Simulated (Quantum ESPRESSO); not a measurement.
# Band structure of Si

Si in the cubic space group Fd3̄m; a = 5.427 Å. These bands were calculated in Quantum ESPRESSO with the PBE functional (a plane-wave cutoff of 381 eV). Dots are the computed points. Zero is the top of the valence band.

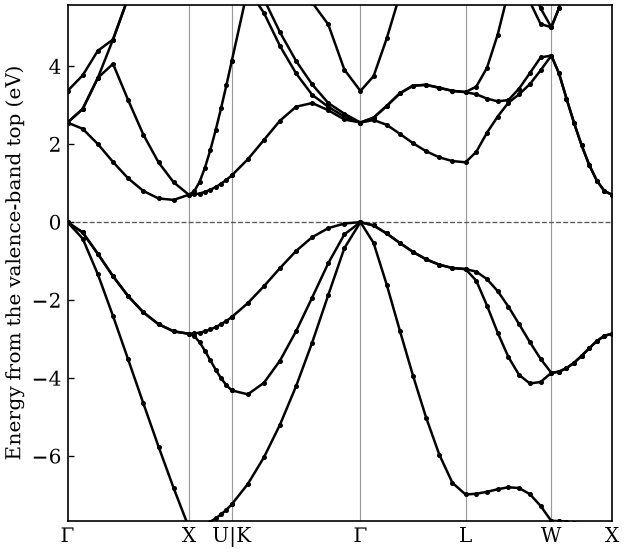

Along this path the valence-band top lies at Γ and the conduction-band bottom between X and Γ (about 13 % of the way from X). That makes an indirect gap of 0.57 eV. Vertical transitions start at 2.55 eV, at Γ. Gaps from PBE tend to fall short of measured ones, often by a third or more.

| point | highest filled (eV) | lowest empty (eV) | difference (eV) |
| --- | --- | --- | --- |
| Γ | 0.00 | 2.55 | 2.55 |
| X | −2.86 | 0.70 | 3.57 |
| U | −2.44 | 1.20 | 3.63 |
| K | −2.44 | 1.20 | 3.63 |
| L | −1.20 | 1.54 | 2.74 |
| W | −3.87 | 4.27 | 8.14 |

The crystal structure behind this run, an ordinary form of Si, was measured under non-ambient conditions.

Wall times in the study that this comes from, which may hold more runs than are used here (Quantum ESPRESSO's pw.x, PBE, Si, 2 atoms, cutoff 28 Ry), all on 4 MPI ranks of Arm Neoverse V1, shared host:

| run | k-mesh | wall time |
| --- | --- | --- |
| SCF | 6×6×6 | 1 s |
| bands at fixed density | – | 1.2 s |

Each time is that of one step. Some steps read the files of earlier runs, which need not all be listed here.

[This study's Quantum ESPRESSO runs used version 7.5.]
